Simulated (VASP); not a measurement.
# Where the states of TiSb₂ lie

TiSb₂ (space group I4/mcm, No. 140); a = 6.575 Å and c = 5.687 Å. Calculated in VASP with the LDA functional (7 × 7 × 7 k-points). The cell was relaxed with LDA. Zero is the Fermi level.

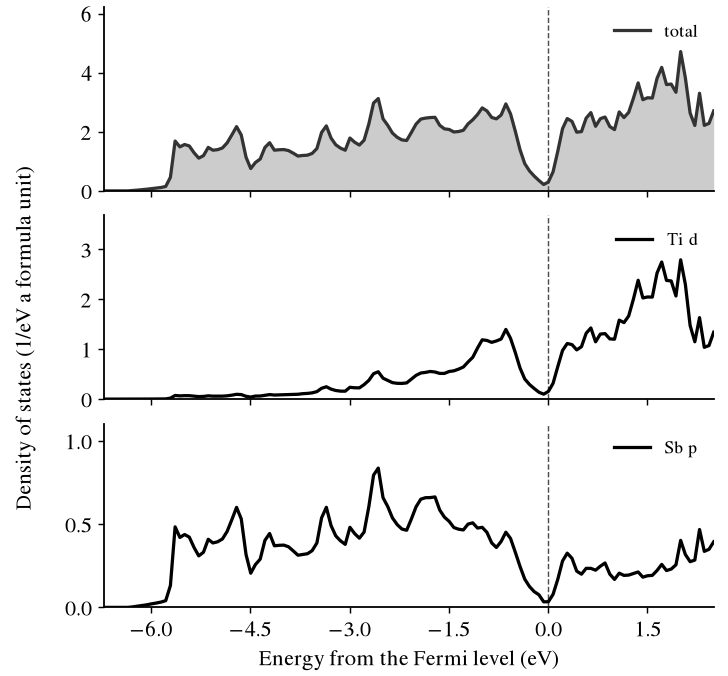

At the Fermi level there are 0.29 states per eV and formula unit. The Fermi level lies in a dip, since the 2 eV below it average 2.0. Free of electron–phonon enhancement, the electronic heat capacity that goes with it has γ = 0.68 mJ/(mol K²). The filled states reach without a break from zero down to about −6.2 eV and hold 10 electrons a formula unit. The uppermost eV alone is mainly Ti d (about 45 %). The run's other 12 electrons a formula unit lie deeper. Shares are parts of the total, and like the curves by orbital they count only what lies inside spheres round the atoms. Spin–orbit coupling is left out; with Sb in the crystal it would split and shift some of these bands.

Cost of the run (VASP, SCF and DOS, LDA, TiSb2, 6 atoms, k-mesh 7×7×7, cutoff 400 eV): 26 s of wall time on 4 MPI ranks of Intel Xeon Platinum 8259CL at 2.50GHz (Skylake/Cascade Lake), shared host.
